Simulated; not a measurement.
CH₉FO₂Si₃: geometry relaxation (part 1 of 2)

- system: CH₉FO₂Si₃
- method: RKS PBE0-D4/def2-TZVP

Figures and captions count atoms from 1; the log counts them from 0 in places.

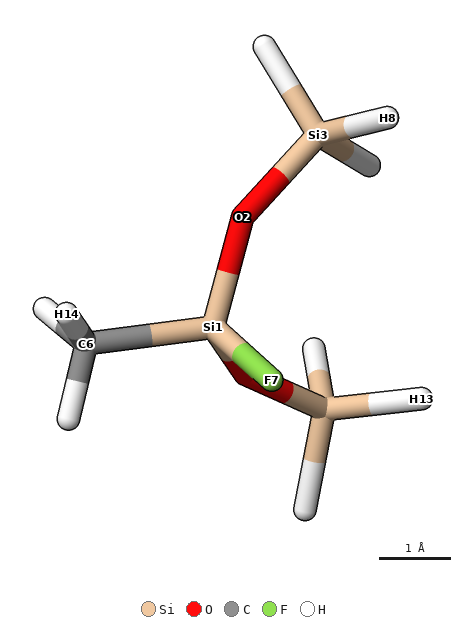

The structure as given in the input (stick view, seen at a tilt; atoms are numbered from 1 in the order of the input). Bond lengths as drawn: C–H 1.09 Å, C–Si 1.83 Å, F–Si 1.61 Å, H–Si 1.48 to 1.49 Å and O–Si 1.61 to 1.64 Å.

Results in brief

```csv
quantity,value
outcome,converged
total energy,−31621.0366 eV
mean-field energy,−31620.6653 eV
dispersion energy,−0.3712 eV
SCF solution under orbital rotations,stable
largest force (length of the vector) at the end,0.004 eV/Å
dipole moment,1.21 D
hardware,"5 CPU threads and a GPU, shared host"
wall time,26 s (CPU time 27 s)
peak memory,1.4 GiB
```

Input
```yaml
crystal:
  periodic: [false, false, false]
  atoms:
    - {symbol: Si, position_ang: [0.219922, 1.075040, 0.279577]}
    - {symbol: O, position_ang: [-0.711396, 2.338153, -0.104550]}
    - {symbol: Si, position_ang: [-2.109113, 2.857786, -0.787996]}
    - {symbol: O, position_ang: [-0.666404, -0.234518, 0.577238]}
    - {symbol: Si, position_ang: [-1.701730, -1.436984, 0.151074]}
    - {symbol: C, position_ang: [1.343680, 1.466836, 1.673842]}
    - {symbol: F, position_ang: [1.111649, 0.753358, -1.023685]}
    - {symbol: H, position_ang: [-1.845280, 3.309602, -2.176118]}
    - {symbol: H, position_ang: [-3.103912, 1.753333, -0.805922]}
    - {symbol: H, position_ang: [-2.630464, 3.987702, 0.018037]}
    - {symbol: H, position_ang: [-2.972977, -1.215278, 0.887484]}
    - {symbol: H, position_ang: [-1.125642, -2.740383, 0.555517]}
    - {symbol: H, position_ang: [-1.968953, -1.405047, -1.306611]}
    - {symbol: H, position_ang: [1.962886, 2.335405, 1.441167]}
    - {symbol: H, position_ang: [1.998988, 0.619285, 1.885303]}
    - {symbol: H, position_ang: [0.768736, 1.687391, 2.575598]}
basis:
  gaussian: {orbitals: def2-TZVP}
hamiltonian: {xc: pbe0, dispersion: d4}
relax: {f_tol: 0.005, max_steps: 200}
```

Run as:
```bash
dft run in.yaml --threads 5 --pin off --events-out ev --progress --plain --max-ram 66560MiB --backend cuda --devices 0, --max-vram 37GiB
```

Log
```
Functional definition: PBE0
  name "PBE0"
  cite "Adamo & Barone, J. Chem. Phys. 110, 6158 (1999) doi:10.1063/1.478522"
  cite "Perdew, Burke & Ernzerhof, Phys. Rev. Lett. 77, 3865 (1996) doi:10.1103/PhysRevLett.77.3865"
  parent pbe
  parameter a = 0.25
  parameter kappa = 0.804
  parameter beta = 0.06672455060314922
  exchange = (1 - a)*pbe_x(kappa = kappa, mu = beta*pi^2/3) + a*exact_x
  correlation = pbe_c(beta = beta)
1838 factors; their error is unknown
mean field evaluation 1: about -31608.3011 eV, gradient 8.6e1 eV
mean field evaluation 2: about -31595.8976 eV, gradient 1.2e2 eV
mean field evaluation 4: about -31620.4916 eV, gradient 5.1e0 eV
mean field evaluation 8: about -31620.5378 eV, gradient 7.6e-2 eV
mean field evaluation 16: about -31620.6544 eV, gradient 3.2e-5 eV
mean field -31620.65443340 eV, -1162.0376171782 hartree, gradient 3.2e-5 eV, S^2 0.000000; 0 other end points of the search recorded, 0 dependent functions left out
the calculation of the forces begins
reference -31620.65447700 eV, -1162.0376187804 hartree; 41, 41 occupied and 248, 248 virtual orbitals, 1838 factors
relax step   1: F+E_penalty+E_count = -31621.02363562 eV  Δ(F+E_penalty+E_count) = +0.000e0 eV  max|allowed force component| = 6.272e-1 eV/Å  Δτ_max = 0.0000 Å  (28 SCF iters, accepted)
these checks for a lower state are left out or cut short: starts, cluster_reference, orbital_swaps, neighbouring_geometries, increment
1838 factors; their error is unknown
mean field -31620.66168465 eV, -1162.0378836568 hartree, gradient 2.7e-5 eV, S^2 0.000000; 0 other end points of the search recorded, 0 dependent functions left out
the calculation of the forces begins
reference -31620.66172820 eV, -1162.0378852572 hartree; 41, 41 occupied and 248, 248 virtual orbitals, 1838 factors
relax step   2: F+E_penalty+E_count = -31621.03118645 eV  Δ(F+E_penalty+E_count) = -7.551e-3 eV  max|allowed force component| = 3.998e-1 eV/Å  Δτ_max = 0.0163 Å  (31 SCF iters, accepted)
these checks for a lower state are left out or cut short: starts, cluster_reference, orbital_swaps, neighbouring_geometries, increment
1838 factors; their error is unknown
mean field -31620.66499818 eV, -1162.0380054265 hartree, gradient 2.7e-5 eV, S^2 0.000000; 0 other end points of the search recorded, 0 dependent functions left out
the calculation of the forces begins
reference -31620.66504168 eV, -1162.0380070252 hartree; 41, 41 occupied and 248, 248 virtual orbitals, 1838 factors
relax step   3: F+E_penalty+E_count = -31621.03488974 eV  Δ(F+E_penalty+E_count) = -3.703e-3 eV  max|allowed force component| = 4.366e-2 eV/Å  Δτ_max = 0.0107 Å  (32 SCF iters, accepted)
these checks for a lower state are left out or cut short: starts, cluster_reference, orbital_swaps, neighbouring_geometries, increment
1838 factors; their error is unknown
mean field evaluation 32: about -31620.5496 eV, gradient 4.1e-1 eV
mean field -31620.66513728 eV, -1162.0380105386 hartree, gradient 2.7e-5 eV, S^2 0.000000; 0 other end points of the search recorded, 0 dependent functions left out
the calculation of the forces begins
reference -31620.66518077 eV, -1162.0380121366 hartree; 41, 41 occupied and 248, 248 virtual orbitals, 1838 factors
relax step   4: F+E_penalty+E_count = -31621.03518452 eV  Δ(F+E_penalty+E_count) = -2.948e-4 eV  max|allowed force component| = 3.346e-2 eV/Å  Δτ_max = 0.0046 Å  (32 SCF iters, accepted)
these checks for a lower state are left out or cut short: starts, cluster_reference, orbital_swaps, neighbouring_geometries, increment
1838 factors; their error is unknown
mean field -31620.66505151 eV, -1162.0380073865 hartree, gradient 2.7e-5 eV, S^2 0.000000; 0 other end points of the search recorded, 0 dependent functions left out
the calculation of the forces begins
reference -31620.66509497 eV, -1162.0380089834 hartree; 41, 41 occupied and 248, 248 virtual orbitals, 1838 factors
relax step   5: F+E_penalty+E_count = -31621.03543437 eV  Δ(F+E_penalty+E_count) = -2.499e-4 eV  max|allowed force component| = 2.174e-2 eV/Å  Δτ_max = 0.0098 Å  (32 SCF iters, accepted)
these checks for a lower state are left out or cut short: starts, cluster_reference, orbital_swaps, neighbouring_geometries, increment
1838 factors; their error is unknown
mean field -31620.66563672 eV, -1162.0380288925 hartree, gradient 1.1e-5 eV, S^2 0.000000; 0 other end points of the search recorded, 0 dependent functions left out
the calculation of the forces begins
reference -31620.66568021 eV, -1162.0380304908 hartree; 41, 41 occupied and 248, 248 virtual orbitals, 1838 factors
relax step   6: F+E_penalty+E_count = -31621.03596766 eV  Δ(F+E_penalty+E_count) = -5.333e-4 eV  max|allowed force component| = 3.890e-2 eV/Å  Δτ_max = 0.0469 Å  (30 SCF iters, accepted)
these checks for a lower state are left out or cut short: starts, cluster_reference, orbital_swaps, neighbouring_geometries, increment
1838 factors; their error is unknown
mean field -31620.66563664 eV, -1162.0380288896 hartree, gradient 8.5e-6 eV, S^2 0.000000; 0 other end points of the search recorded, 0 dependent functions left out
the calculation of the forces begins
reference -31620.66568012 eV, -1162.0380304872 hartree; 41, 41 occupied and 248, 248 virtual orbitals, 1838 factors
relax step   7: F+E_penalty+E_count = -31621.03629550 eV  Δ(F+E_penalty+E_count) = -3.278e-4 eV  max|allowed force component| = 1.471e-2 eV/Å  Δτ_max = 0.0183 Å  (32 SCF iters, accepted)
these checks for a lower state are left out or cut short: starts, cluster_reference, orbital_swaps, neighbouring_geometries, increment
1838 factors; their error is unknown
mean field evaluation 64: about -31620.6655 eV, gradient 1.6e-3 eV
mean field -31620.66549276 eV, -1162.0380236022 hartree, gradient 8.7e-6 eV, S^2 0.000000; 0 other end points of the search recorded, 0 dependent functions left out
the calculation of the forces begins
reference -31620.66553618 eV, -1162.0380251976 hartree; 41, 41 occupied and 248, 248 virtual orbitals, 1838 factors
relax step   8: F+E_penalty+E_count = -31621.03649103 eV  Δ(F+E_penalty+E_count) = -1.955e-4 eV  max|allowed force component| = 8.577e-3 eV/Å  Δτ_max = 0.0180 Å  (31 SCF iters, accepted)
these checks for a lower state are left out or cut short: starts, cluster_reference, orbital_swaps, neighbouring_geometries, increment
1838 factors; their error is unknown
mean field -31620.66542002 eV, -1162.0380209291 hartree, gradient 2.6e-5 eV, S^2 0.000000; 0 other end points of the search recorded, 0 dependent functions left out
the calculation of the forces begins
reference -31620.66546343 eV, -1162.0380225242 hartree; 41, 41 occupied and 248, 248 virtual orbitals, 1838 factors
relax step   9: F+E_penalty+E_count = -31621.03650674 eV  Δ(F+E_penalty+E_count) = -1.571e-5 eV  max|allowed force component| = 7.781e-3 eV/Å  Δτ_max = 0.0072 Å  (23 SCF iters, accepted)
these checks for a lower state are left out or cut short: starts, cluster_reference, orbital_swaps, neighbouring_geometries, increment
1838 factors; their error is unknown
mean field -31620.66530569 eV, -1162.0380167273 hartree, gradient 2.3e-5 eV, S^2 0.000000; 0 other end points of the search recorded, 0 dependent functions left out
the calculation of the forces begins
reference -31620.66534908 eV, -1162.0380183220 hartree; 41, 41 occupied and 248, 248 virtual orbitals, 1838 factors
relax step  10: F+E_penalty+E_count = -31621.03651474 eV  Δ(F+E_penalty+E_count) = -7.998e-6 eV  max|allowed force component| = 3.018e-3 eV/Å  Δτ_max = 0.0071 Å  (23 SCF iters, accepted)
1838 factors; their error is unknown
mean field evaluation 96: about -31620.6653 eV, gradient 3.0e-5 eV
```

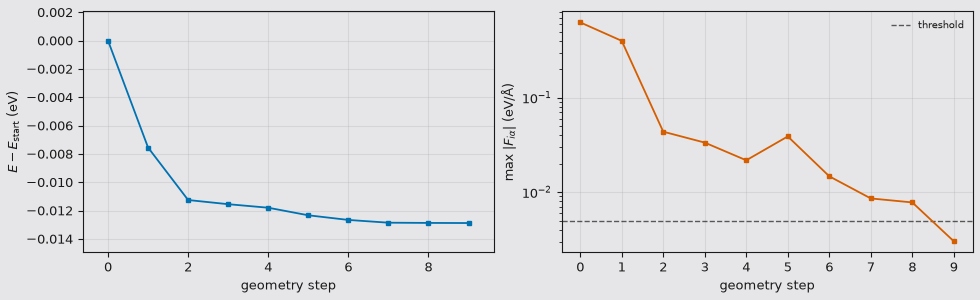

Progress of the relaxation, step by step (the first geometry is step 0 here and step 1 in the log).

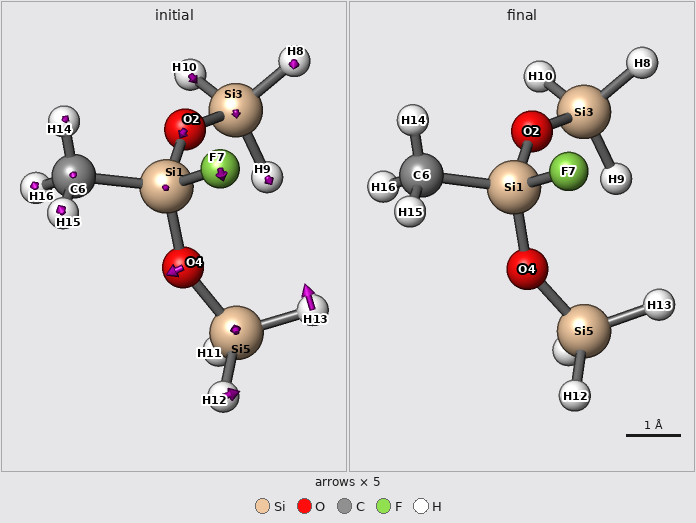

Before (left) and after (right) the relaxation, at one scale (ball-and-stick view, seen at a tilt). The pink arrows give the displacements, magnified 5 times. The energy falls by 0.013 eV in 9 geometry steps. Largest force component: 0.63 eV/Å at the start, 0.003 eV/Å at the end. The atom that moves furthest after the best rigid fit is H13 (0.11 Å). By element the largest moves are H 0.11 Å, O 0.07 Å, F 0.05 Å, Si 0.04 Å, C 0.02 Å. Distances before and after: Si1–F7 1.612 → 1.595 Å, Si1–O4 1.609 → 1.618 Å. Among the angles that change: Si1–O4–Si5 153.5° → 148.6°. (Atoms are counted from 1 in the order of the input.)

```
mean field -31620.66530569 eV, -1162.0380167273 hartree, gradient 2.4e-5 eV, S^2 0.000000; 1 other end points of the search recorded, 0 dependent functions left out
the calculation of the forces begins
reference -31620.66534908 eV, -1162.0380183220 hartree; 41, 41 occupied and 248, 248 virtual orbitals, 1838 factors
Total energy: -31621.03655813 eV, -1162.0516600029 hartree
Atom 0 at     0.228882     1.058447     0.290982 Å, force     0.003018    -0.002210     0.002209 eV/Å
Atom 1 at    -0.725833     2.314960    -0.071474 Å, force    -0.002203     0.002579    -0.001896 eV/Å
Atom 2 at    -2.109733     2.824356    -0.783574 Å, force     0.001710    -0.000661     0.000273 eV/Å
Atom 3 at    -0.663215    -0.243205     0.650452 Å, force    -0.000124    -0.002421    -0.000131 eV/Å
Atom 4 at    -1.714964    -1.397549     0.155314 Å, force    -0.001922     0.001778    -0.001620 eV/Å
Atom 5 at     1.363747     1.478644     1.670457 Å, force    -0.000651    -0.000136    -0.000041 eV/Å
Atom 6 at     1.075846     0.712985    -1.015347 Å, force    -0.001010     0.001074     0.001464 eV/Å
Atom 7 at    -1.828301     3.273151    -2.169372 Å, force    -0.000605     0.000286    -0.000307 eV/Å
Atom 8 at    -3.101342     1.716223    -0.816929 Å, force     0.000339     0.000269     0.000231 eV/Å
Atom 9 at    -2.655646     3.953758     0.007247 Å, force    -0.000096    -0.000391    -0.000195 eV/Å
Atom 10 at    -3.007343    -1.205557     0.859247 Å, force     0.001503    -0.000514     0.001375 eV/Å
Atom 11 at    -1.158361    -2.730229     0.494106 Å, force    -0.000514     0.000966    -0.000468 eV/Å
Atom 12 at    -1.934098    -1.305457    -1.311098 Å, force     0.000680    -0.001125     0.000195 eV/Å
Atom 13 at     1.969510     2.351248     1.418073 Å, force     0.000597    -0.000145    -0.000272 eV/Å
Atom 14 at     2.034130     0.644328     1.886286 Å, force    -0.000086     0.000068    -0.001145 eV/Å
Atom 15 at     0.796712     1.705578     2.575587 Å, force    -0.000637     0.000584     0.000328 eV/Å
Dipole moment:    -0.091547     0.050338     0.228974 e Å
```

Hardware used: one NVIDIA H100 GPU, with 5 threads of AMD EPYC 7R13. The machine and GPU were shared with other jobs. The program was a development build.
